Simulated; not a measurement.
# Simulated emission lines of TaRu

TaRu in the tetragonal space group P4/mmm, with a = 3.053 Å and c = 3.389 Å. Computed with r²SCAN (a plane-wave cutoff of 500 eV and 14 × 14 × 12 k-points); the density of states was taken on 18 × 18 × 16 k-points. Each emission line was made from the density of states around the emitting atom, broadened by 0.2 eV (Gaussian, full width), by the core hole's lifetime and by 0.03 eV more for each eV of depth, for the lifetime of the hole that is left in the band, without transition matrix elements; energies count from the Fermi level, not from the core level.

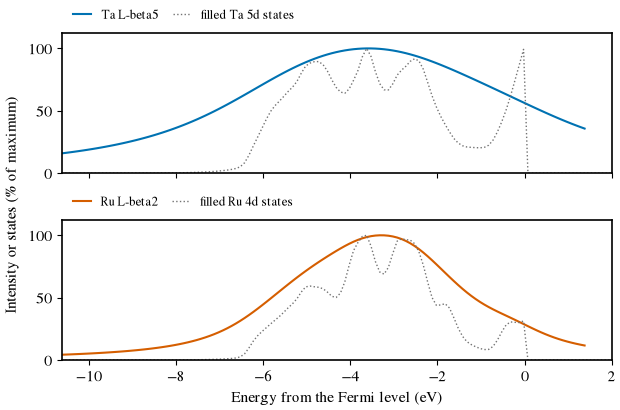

Maxima of at least 15 % of a line's height: Ta L-beta5 at −3.6 eV; Ru L-beta2 at −3.3 eV. Each line shows only some of the states around its own atom: Ta L-beta5 the d states of Ta; Ru L-beta2 the d states of Ru.

Spin–orbit coupling is left out; with Ta it would split and shift some states.

Cost of the run (SCF, fields at the nuclei and DOS, r2SCAN, TaRu, 2 atoms, k-mesh 14×14×12, cutoff 500 eV, dense mesh 18×18×16): 12 s of wall time on 4 threads of Arm Neoverse V2, shared host.
